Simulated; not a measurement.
GdTiClO3: molecular dynamics (part 1 of 8)

System: GdTiClO3 (disordered cell, 18 atoms in the cell).
Method: DFT PBE, scalar-relativistic, plane waves, PAW, spin-polarised.

The structure derives from a Materials Project entry. It belongs to a series of runs on one base structure; here: melt, thermostat set to 2805 K. Figures and captions count atoms from 1; the log counts them from 0 in places.

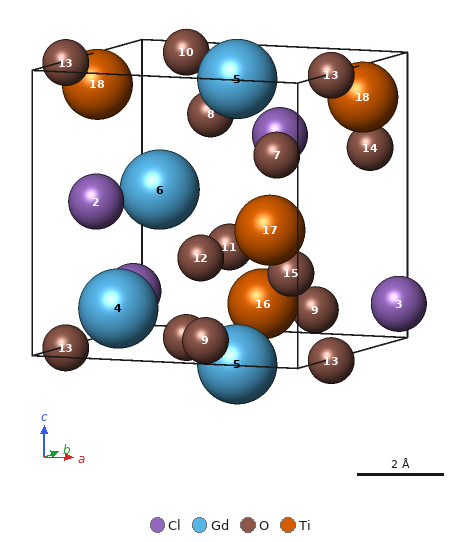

Fig. 1: The input geometry (spheres-only view of the cell of the calculation, seen slightly off an axis; atoms are numbered from 1 in the order of the input). An atom can appear more than once, as a periodic image.

## The input
```yaml
crystal:
  lattice:
    - [6.7203548837, 0.0, 0.0]
    - [0.0, 6.7203548837, 0.0]
    - [0.0, 0.0, 6.7203548837]
  atoms:
    - { symbol: Cl, position: [0.5878714842, 0.8347710942, 0.7092942385] }
    - { symbol: Cl, position: [0.1229948439, 0.2859613865, 0.5148269786] }
    - { symbol: Cl, position: [0.033198098, 0.8411502217, 0.1371823387] }
    - { symbol: Gd, position: [0.2420971851, 0.1993973567, 0.1548014975], spin: 7.43 }
    - { symbol: Gd, position: [0.6524948572, 0.2902308038, -0.0321960676], spin: 7.43 }
    - { symbol: Gd, position: [0.1851298066, 0.7133278053, 0.5134108332], spin: 7.43 }
    - { symbol: O, position: [0.7455765487, 0.4255491041, 0.6904102656] }
    - { symbol: O, position: [0.3118503466, 0.8703010631, 0.7671651407] }
    - { symbol: O, position: [0.6573435594, -0.0106661034, 0.0838393224] }
    - { symbol: O, position: [0.3812762933, 0.4820676967, 0.0287047341] }
    - { symbol: O, position: [0.3951157411, 0.8407805983, 0.3078879071] }
    - { symbol: O, position: [0.5318086711, 0.2498250508, 0.3392871417] }
    - { symbol: O, position: [0.9872093237, 0.3368564665, 0.9904505216] }
    - { symbol: O, position: [0.9334499604, 0.8206719876, 0.6827129042] }
    - { symbol: O, position: [0.7395707646, 0.5684838176, 0.260481482] }
    - { symbol: Ti, position: [0.5573704164, 0.7534493472, 0.1255162881] }
    - { symbol: Ti, position: [0.7450773191, 0.3642876072, 0.4337782826] }
    - { symbol: Ti, position: [0.9974776803, 0.5998525479, 0.8859801458] }
basis:
  ecutwfc: 420
kpoints:
  mp_grid: { grid: [1, 1, 1] }
hamiltonian:
  xc: pbe
scf:
  occupations: { method: gaussian, width: 0.1 }
  lower_state_search: "off"
  convergence: { dr2_threshold: 1.0e-06 }
output:
  forces: true
  stress: true
  eigenvalues: true
  populations: true
magnetization:
  spin_polarized: true
md:
  timestep: 2.0
  n_steps: 240
  ensemble: nvt_langevin
  friction: 0.04
  temperature: 2805
  initial_velocities: maxwell_boltzmann
  seed: 322242
```

Run as:
```bash
dft run input.yaml --threads 8 --pin off --max-ram 14336MiB --backend cpu --events-out ev --progress --plain --runs-dir out
```

## Log
```
Warning: md: disabling space-group detection — thermal motion breaks the input geometry's symmetry, so no spatial operation reduces the k-mesh or symmetrises the density; time reversal is kept, so that k and −k are solved as one point where they differ and the mesh holds both, and exact exchange and, on two spinor components, a DFT+U term hold to it where the run has them: on two components no moment then forms, and a state that bears one, which a typed moment (crystal.atoms[].spin; refused beside efield: under a hybrid functional) reaches, can lie lower, under hf by electronvolts; crystal.symmetry.detect: false (a key that needs symmetry detection or time reversal refuses this as the deck is read) with time_reversal: false beside it drops time reversal too
Warning: scf.convergence.dr2_threshold = 1e-6 eV is looser than this run's default, which is 1e-7 eV or tighter. The error in the forces grows as the threshold's square root, so leave the key out unless less accurate forces are enough
Warning: output.stress: scf.convergence.dr2_threshold = 1e-6 eV is looser than the 1.8e-9 eV advised for a printed stress (1e-10 eV for each atom of the cell: 18). What an SCF threshold leaves in a stress goes as its square root, and in the free energy as the threshold itself, and one threshold admits the most on a small cell: of the crystals measured, under no hybrid functional and no lock of the moments, on runs that ended without the residual-converged pass, on stresses that held no estimate of that error, the worst erred by over 100 MPa in a component at 1e-7 eV an atom and by under 5 at 1e-10. Set scf.convergence.dr2_threshold to 1.8e-9 eV or tighter. The threshold is an SCF's pass mark: one that does not reach it within its budget of iterations ends unconverged, or closes short of it on a stop that the run arms, and scf.convergence.dr2_threshold's page says what that costs each kind of run
Gd: projections on atomic orbitals take those of the free atom [Kr 4d10] 4f7 5s2 5p6 5d1 6s2, of charge +0.00 (hamiltonian.pseudopotentials.projection_atoms); the dataset's partial waves leave at most 2.5e-4 of an orbital's norm unspanned inside its sphere
Engine: dft, x86_64-unknown-linux-gnu
Pseudopotentials: kind: paw
Pseudopotential: Cl, paw, valence charge 7, recommended cutoff 420 eV (normal), Cl.paw
Pseudopotential: Gd, paw, valence charge 18, recommended cutoff 420 eV (normal), Gd.paw
Pseudopotential: O, paw, valence charge 6, recommended cutoff 420 eV (normal), O.paw
Pseudopotential: Ti, paw, valence charge 12, recommended cutoff 420 eV (normal), Ti.paw
Functional definition: PBE
  parameter kappa = 0.804
  parameter beta = 0.06672455060314922
  exchange = pbe_x(kappa = kappa, mu = beta*pi^2/3)
  correlation = pbe_c(beta = beta)
Crystal: 18 atoms, lattice volume = 303.513 Å³
Basis set: ecut = 420 eV, 6031 PW (Γ), exchange–correlation on 90×90×90 points (8 copies of the dense FFT grid, shifted against one another)
Bands: 113, of which v1, the nominal top of the filled ones, is band 83 counted from 1 (82 counted from 0)
Symmetry: 1 space group operations
k-points: 1
Non-local potential: Cl, projectors of the file, l = 0: 2, l = 1: 2, l = 2: 2
Non-local potential: Gd, projectors of the file, l = 0: 3, l = 1: 2, l = 2: 2, l = 3: 3
Non-local potential: O, projectors of the file, l = 0: 2, l = 1: 2, l = 2: 1
Non-local potential: Ti, projectors of the file, l = 0: 3, l = 1: 2, l = 2: 3, l = 3: 1
PAW form: soft (Blöchl's): semilocal exchange-correlation on the pseudo side does not see the compensation charge
PAW one-centre angular grid: Cl, 110 points (default); XC on 64 Gauss nodes
PAW one-centre angular grid: Gd, 590 points (default); XC on 64 Gauss nodes
PAW one-centre angular grid: O, 110 points (default); XC on 64 Gauss nodes
PAW one-centre angular grid: Ti, 590 points (default); XC on 64 Gauss nodes
Initial density: superposition of atomic densities (chi_scale 0.1, normalization cell, long waves kept (reshape's long-wave potential 0.12 eV rms))
Starting moments: Σ|m| = 22.29 μB on 3 of 18 sites
Initial wavefunctions: pseudopotential atomic-orbital guess
Functional: x = pbe(κ = 0.804, μ = 0.2195149727645171), c = pbe(β = 0.06672455060314922)
SCF iter   1: F=—  HF=-43932.051921 eV  |F-HF|=—  |Δ(HF+E_count)|=         —  Δρ=5.01e-1 (↑1.86e-1 ↓5.01e-1)  dr2=2.06e3  dr2_m=9.09e1  M=1.315 μB ∫|m|=2.694 μB  β_m=0.02  ethr=3.10e-3  ⟨swp⟩=6.0  Hψ=886  notcnv=0
Mixer restart at iter 1: flushing history
preconditioner: auto → Resta (q_TF=auto, 2.465 Å⁻¹)  ε∞=6.3  [insulator: Δε(μ)=0.141 eV  Ē_g=10.806 eV  σ=0.100 eV  W_gap=0.67  n_scr=80 (ndim 8)  ℏωp=24.8 eV  f_vac=0.027  D(μ)=10.32/eV (n_scr^D=80)  ε∞_Penn≈6.3]
spin=Collinear: Resta preconditioning applied to the charge; magnetization (m = ρ↑ − ρ↓) channel mixes plain (no charge-response kernel on spin).
SCF iter   2: F=—  HF=-43882.608444 eV  |F-HF|=—  |Δ(HF+E_count)|=    4.94e1  Δρ=3.50e-1 (↑1.60e-1 ↓3.50e-1)  dr2=1.19e3  dr2_m=4.45e1  M=7.011 μB ∫|m|=7.759 μB  β_m=0.03  ethr=3.10e-3  ⟨swp⟩=2.5  Hψ=432  notcnv=0  defer=31
Mixer restart at iter 2: flushing history
preconditioner: auto → Kerker (q_TF=auto, 2.465 Å⁻¹)  [metal: Δε(μ)=0.052 eV  Ē_g=10.085 eV  σ=0.100 eV  W_gap=0.29  n_scr=80 (ndim 8)  ℏωp=24.8 eV  f_vac=0.026  D(μ)=23.33/eV (n_scr^D=250)]
spin=Collinear: Kerker preconditioning applied to the charge; magnetization (m = ρ↑ − ρ↓) channel mixes plain (no charge-response kernel on spin).
SCF iter   3: F=—  HF=-43868.552674 eV  |F-HF|=—  |Δ(HF+E_count)|=    1.41e1  Δρ=2.47e-1 (↑1.37e-1 ↓2.47e-1)  dr2=4.56e2  dr2_m=4.78e1  M=15.000 μB ∫|m|=15.615 μB  β_m=0.03  ethr=3.10e-3  ⟨swp⟩=2.5  Hψ=368  notcnv=0  defer=33
Mixer restart at iter 3: flushing history
SCF iter   4: F=—  HF=-43865.143264 eV  |F-HF|=—  |Δ(HF+E_count)|=    3.41e0  Δρ=1.53e-1 (↑1.30e-1 ↓1.53e-1)  dr2=3.03e2  dr2_m=2.33e1  M=15.000 μB ∫|m|=15.836 μB  β_m=0.01  ethr=3.10e-3  ⟨swp⟩=3.0  Hψ=428  notcnv=0  defer=33
Mixer restart at iter 4: flushing history
SCF iter   5: F=—  HF=-43864.157611 eV  |F-HF|=—  |Δ(HF+E_count)|=   9.86e-1  Δρ=1.46e-1 (↑1.29e-1 ↓1.46e-1)  dr2=2.86e2  dr2_m=2.25e1  M=15.000 μB ∫|m|=16.026 μB  β_m=0.01  ethr=3.10e-3  ⟨swp⟩=1.5  Hψ=194  notcnv=0  defer=33
Mixer restart at iter 5: flushing history
SCF iter   6: F=—  HF=-43862.659551 eV  |F-HF|=—  |Δ(HF+E_count)|=    1.50e0  Δρ=1.28e-1 (↑1.28e-1 ↓1.25e-1)  dr2=2.29e2  dr2_m=2.23e1  M=15.659 μB ∫|m|=16.870 μB  β_m=0.02  ethr=3.10e-3  ⟨swp⟩=1.5  Hψ=237  notcnv=0  defer=33
Mixer restart at iter 6: flushing history
SCF iter   7: F=—  HF=-43860.963946 eV  |F-HF|=—  |Δ(HF+E_count)|=    1.70e0  Δρ=1.26e-1 (↑1.26e-1 ↓1.06e-1)  dr2=1.28e2  dr2_m=2.73e1  M=17.692 μB ∫|m|=18.768 μB  β_m=0.05  ethr=3.10e-3  ⟨swp⟩=1.5  Hψ=238  notcnv=0  defer=33
Mixer restart at iter 7: flushing history
SCF iter   8: F=—  HF=-43859.585860 eV  |F-HF|=—  |Δ(HF+E_count)|=    1.38e0  Δρ=1.37e-1 (↑1.16e-1 ↓1.37e-1)  dr2=4.54e1  dr2_m=4.03e1  M=20.069 μB ∫|m|=20.966 μB  β_m=0.11  ethr=3.10e-3  ⟨swp⟩=2.0  Hψ=244  notcnv=0  defer=34
Mixer restart at iter 8: flushing history
SCF iter   9: F=—  HF=-43858.797707 eV  |F-HF|=—  |Δ(HF+E_count)|=   7.88e-1  Δρ=1.14e-1 (↑1.04e-1 ↓1.14e-1)  dr2=3.60e1  dr2_m=3.01e1  M=19.764 μB ∫|m|=20.551 μB  β_m=1.00  ethr=3.10e-3  ⟨swp⟩=2.5  Hψ=244  notcnv=0  defer=33
SCF iter  10: F=—  HF=-43850.650412 eV  |F-HF|=—  |Δ(HF+E_count)|=    8.15e0  Δρ=5.76e-2 (↑2.78e-2 ↓5.76e-2)  dr2=3.29e1  dr2_m=1.73e0  M=19.000 μB ∫|m|=19.501 μB  β_m=0.30  ethr=3.10e-3  ⟨swp⟩=3.5  Hψ=535  notcnv=0  defer=29
SCF iter  11: F=—  HF=-43856.361863 eV  |F-HF|=—  |Δ(HF+E_count)|=    5.71e0  Δρ=5.60e-2 (↑3.07e-2 ↓5.60e-2)  dr2=2.00e1  dr2_m=2.15e0  M=20.953 μB ∫|m|=21.245 μB  β_m=1.00  ethr=3.10e-3  ⟨swp⟩=3.5  Hψ=462  notcnv=0  defer=35
SCF iter  12: F=—  HF=-43854.964244 eV  |F-HF|=—  |Δ(HF+E_count)|=    1.40e0  Δρ=2.42e-2 (↑2.08e-2 ↓2.42e-2)  dr2=8.50e0  dr2_m=4.02e-2  M=20.995 μB ∫|m|=21.263 μB  β_m=0.30  ethr=3.10e-3  ⟨swp⟩=3.5  Hψ=404  notcnv=0  defer=33
SCF iter  13: F=—  HF=-43856.982593 eV  |F-HF|=—  |Δ(HF+E_count)|=    2.02e0  Δρ=1.97e-2 (↑1.42e-2 ↓1.97e-2)  dr2=4.96e0  dr2_m=8.06e-2  M=21.000 μB ∫|m|=21.343 μB  β_m=1.00  ethr=3.10e-3  ⟨swp⟩=3.0  Hψ=379  notcnv=0  defer=33
SCF iter  14: F=—  HF=-43857.814387 eV  |F-HF|=—  |Δ(HF+E_count)|=   8.32e-1  Δρ=1.20e-2 (↑1.20e-2 ↓1.19e-2)  dr2=2.64e0  dr2_m=5.80e-3  M=21.000 μB ∫|m|=21.413 μB  β_m=0.30  ethr=3.01e-3  ⟨swp⟩=4.5  Hψ=440  notcnv=0  defer=26
SCF iter  15: F=—  HF=-43858.159542 eV  |F-HF|=—  |Δ(HF+E_count)|=   3.45e-1  Δρ=9.22e-3 (↑8.07e-3 ↓9.22e-3)  dr2=1.15e0  dr2_m=2.01e-2  M=20.997 μB ∫|m|=21.372 μB  β_m=0.30  ethr=1.60e-3  ⟨swp⟩=3.0  Hψ=478  notcnv=0  defer=27
SCF iter  16: F=—  HF=-43858.417996 eV  |F-HF|=—  |Δ(HF+E_count)|=   2.58e-1  Δρ=7.88e-3 (↑7.83e-3 ↓7.88e-3)  dr2=9.56e-1  dr2_m=1.93e-2  M=20.996 μB ∫|m|=21.383 μB  β_m=0.30  ethr=6.99e-4  ⟨swp⟩=3.0  Hψ=503  notcnv=0  defer=27
Mixer restart at iter 16: flushing history
spin-set hold released at iteration 16 (site moments' squared step at or under half its running peak, from the soft ceiling on): the magnetisation degrees of freedom join the quasi-Newton model from the next iteration; the mixer history was flushed
SCF iter  17: F=—  HF=-43858.474456 eV  |F-HF|=—  |Δ(HF+E_count)|=   5.65e-2  Δρ=4.39e-3 (↑4.39e-3 ↓3.71e-3)  dr2=2.04e-1  dr2_m=2.53e-2  M=20.991 μB ∫|m|=21.417 μB  β_m=0.49  ethr=5.80e-4  ⟨swp⟩=3.0  Hψ=429  notcnv=0  defer=28
SCF iter  18: F=—  HF=-43858.635402 eV  |F-HF|=—  |Δ(HF+E_count)|=   1.61e-1  Δρ=8.32e-3 (↑3.84e-3 ↓8.32e-3)  dr2=4.97e-1  dr2_m=2.33e-2  M=20.933 μB ∫|m|=21.363 μB  β_m=0.47  ethr=1.23e-4  ⟨swp⟩=3.0  Hψ=545  notcnv=0  defer=27
SCF iter  19: F=—  HF=-43858.635292 eV  |F-HF|=—  |Δ(HF+E_count)|=   1.10e-4  Δρ=3.68e-3 (↑2.54e-3 ↓3.68e-3)  dr2=1.74e-1  dr2_m=9.94e-3  M=20.998 μB ∫|m|=21.565 μB  β_m=0.41  ethr=1.23e-4  ⟨swp⟩=2.5  Hψ=564  notcnv=0  defer=28
SCF iter  20: F=—  HF=-43858.639787 eV  |F-HF|=—  |Δ(HF+E_count)|=   4.49e-3  Δρ=9.89e-3 (↑1.42e-3 ↓9.89e-3)  dr2=3.92e-1  dr2_m=6.90e-2  M=20.918 μB ∫|m|=21.357 μB  β_m=0.44  ethr=1.05e-4  ⟨swp⟩=3.0  Hψ=283  notcnv=0  defer=28  recentre
SCF iter  21: F=—  HF=-43858.635660 eV  |F-HF|=—  |Δ(HF+E_count)|=   4.13e-3  Δρ=2.29e-3 (↑1.61e-3 ↓2.29e-3)  dr2=5.47e-2  dr2_m=5.26e-3  M=20.994 μB ∫|m|=21.558 μB  β_m=0.72  ethr=1.05e-4  ⟨swp⟩=2.5  Hψ=232  notcnv=0  defer=28
SCF iter  22: F=—  HF=-43858.660535 eV  |F-HF|=—  |Δ(HF+E_count)|=   2.49e-2  Δρ=8.23e-3 (↑1.85e-3 ↓8.23e-3)  dr2=3.07e-1  dr2_m=4.45e-2  M=20.963 μB ∫|m|=21.470 μB  β_m=0.31  ethr=3.32e-5  ⟨swp⟩=2.5  Hψ=449  notcnv=0  defer=27  recentre
SCF iter  23: F=—  HF=-43858.644899 eV  |F-HF|=—  |Δ(HF+E_count)|=   1.56e-2  Δρ=2.50e-3 (↑8.73e-4 ↓2.50e-3)  dr2=3.07e-2  dr2_m=4.88e-3  M=20.989 μB ∫|m|=21.556 μB  β_m=0.45  ethr=3.32e-5  ⟨swp⟩=2.5  Hψ=316  notcnv=0  defer=27
SCF iter  24: F=—  HF=-43858.652016 eV  |F-HF|=—  |Δ(HF+E_count)|=   7.12e-3  Δρ=1.77e-3 (↑4.10e-4 ↓1.77e-3)  dr2=1.50e-2  dr2_m=2.24e-3  M=20.999 μB ∫|m|=21.679 μB  β_m=0.57  ethr=1.86e-5  ⟨swp⟩=3.0  Hψ=396  notcnv=0  defer=27
SCF iter  25: F=—  HF=-43858.652911 eV  |F-HF|=—  |Δ(HF+E_count)|=   8.95e-4  Δρ=2.04e-3 (↑2.59e-4 ↓2.04e-3)  dr2=2.08e-2  dr2_m=2.72e-3  M=20.999 μB ∫|m|=21.692 μB  β_m=0.78  ethr=9.11e-6  ⟨swp⟩=1.0  Hψ=260  notcnv=0  defer=27
SCF iter  26: F=—  HF=-43858.652620 eV  |F-HF|=—  |Δ(HF+E_count)|=   2.91e-4  Δρ=1.14e-3 (↑3.96e-4 ↓1.14e-3)  dr2=6.77e-3  dr2_m=8.26e-4  M=20.999 μB ∫|m|=21.688 μB  β_m=0.64  ethr=9.11e-6  ⟨swp⟩=3.0  Hψ=319  notcnv=0  defer=27
SCF iter  27: F=—  HF=-43858.652181 eV  |F-HF|=—  |Δ(HF+E_count)|=   4.38e-4  Δρ=1.05e-3 (↑1.49e-4 ↓1.05e-3)  dr2=5.23e-3  dr2_m=7.32e-4  M=20.998 μB ∫|m|=21.693 μB  β_m=0.78  ethr=4.11e-6  ⟨swp⟩=2.5  Hψ=256  notcnv=0  defer=27
SCF iter  28: F=—  HF=-43858.652031 eV  |F-HF|=—  |Δ(HF+E_count)|=   1.50e-4  Δρ=2.38e-4 (↑1.64e-4 ↓2.38e-4)  dr2=5.58e-4  dr2_m=1.65e-5  M=20.998 μB ∫|m|=21.674 μB  β_m=0.67  ethr=3.17e-6  ⟨swp⟩=1.5  Hψ=200  notcnv=0  defer=27
SCF iter  29: F=—  HF=-43858.651984 eV  |F-HF|=—  |Δ(HF+E_count)|=   4.79e-5  Δρ=1.06e-4 (↑5.32e-5 ↓1.06e-4)  dr2=7.01e-5  dr2_m=8.25e-6  M=20.998 μB ∫|m|=21.674 μB  β_m=0.75  ethr=3.38e-7  ⟨swp⟩=2.0  Hψ=339  notcnv=0  defer=27
SCF iter  30: F=—  HF=-43858.652015 eV  |F-HF|=—  |Δ(HF+E_count)|=   3.17e-5  Δρ=2.33e-4 (↑5.59e-5 ↓2.33e-4)  dr2=2.71e-4  dr2_m=3.54e-5  M=20.998 μB ∫|m|=21.667 μB  β_m=0.75  ethr=4.25e-8  ⟨swp⟩=2.0  Hψ=350  notcnv=0  defer=27
SCF iter  31: F=—  HF=-43858.652018 eV  |F-HF|=—  |Δ(HF+E_count)|=   3.02e-6  Δρ=2.51e-4 (↑4.22e-5 ↓2.51e-4)  dr2=2.96e-4  dr2_m=3.77e-5  M=20.998 μB ∫|m|=21.676 μB  β_m=0.54  ethr=4.25e-8  ⟨swp⟩=2.0  Hψ=361  notcnv=0  defer=27
SCF iter  32: F=—  HF=-43858.652001 eV  |F-HF|=—  |Δ(HF+E_count)|=   1.74e-5  Δρ=7.01e-5 (↑2.60e-5 ↓7.01e-5)  dr2=2.57e-5  dr2_m=3.09e-6  M=20.998 μB ∫|m|=21.672 μB  β_m=0.68  ethr=4.25e-8  ⟨swp⟩=2.0  Hψ=230  notcnv=0  defer=27
SCF iter  33: F=—  HF=-43858.652001 eV  |F-HF|=—  |Δ(HF+E_count)|=   9.62e-8  Δρ=2.89e-5 (↑1.45e-5 ↓2.89e-5)  dr2=5.34e-6  dr2_m=4.49e-7  M=20.998 μB ∫|m|=21.671 μB  β_m=0.73  ethr=1.56e-8  ⟨swp⟩=2.5  Hψ=304  notcnv=0  defer=27
SCF iter  34: F=—  HF=-43858.652001 eV  |F-HF|=—  |Δ(HF+E_count)|=   4.43e-7  Δρ=3.08e-5 (↑1.16e-5 ↓3.08e-5)  dr2=4.98e-6  dr2_m=5.26e-7  M=20.998 μB ∫|m|=21.670 μB  β_m=0.57  ethr=3.24e-9  ⟨swp⟩=2.0  Hψ=302  notcnv=0  defer=27
SCF iter  35: F=-43858.652001 eV  HF=-43858.652001 eV  |F-HF|=1.19e-7  |Δ(HF+E_count)|=   5.82e-7  Δρ=4.76e-6 (↑4.54e-6 ↓4.76e-6)  dr2=2.99e-7  dr2_m=2.20e-8  M=20.998 μB ∫|m|=21.670 μB  ethr=6.06e-10  ⟨swp⟩=12.0  Hψ=1295  notcnv=0
SCF 1 converged in 35 iterations: F = -43858.652001 eV  dr2 = 2.99e-7
  greatest PAW one-centre occupation: 0.999 electrons in one spin orbital (limit 2), on the Gd atom at site 5 (counted from 0), in its partial waves of l = 0
md step     0: t =     0.00 fs  T =  2649.2 K  F+E_penalty+E_count = -43858.65200061 eV  E_kin = 6.163763 eV  P_inst = 4.5321 GPa  (35 SCF iters)
Initial density: handed on by an earlier stage of this run
Starting moments: Σ|m| = 22.29 μB on 3 of 18 sites; this step starts from the density that it was given
Initial wavefunctions: those handed on with the density
iter 1 solved again at ethr=4.10e-5 eV; its pass at ethr=3.10e-3 eV (dr2=6.77e-2 eV) is discarded
```

The PBE dynamics run behind this (18 atoms in its input) took 3.2 min of wall time on 8 threads of AMD EPYC 9R45 (Zen 5), with a peak memory of 0.74 GiB. The host was shared, so the time is rough. The program was a development build.
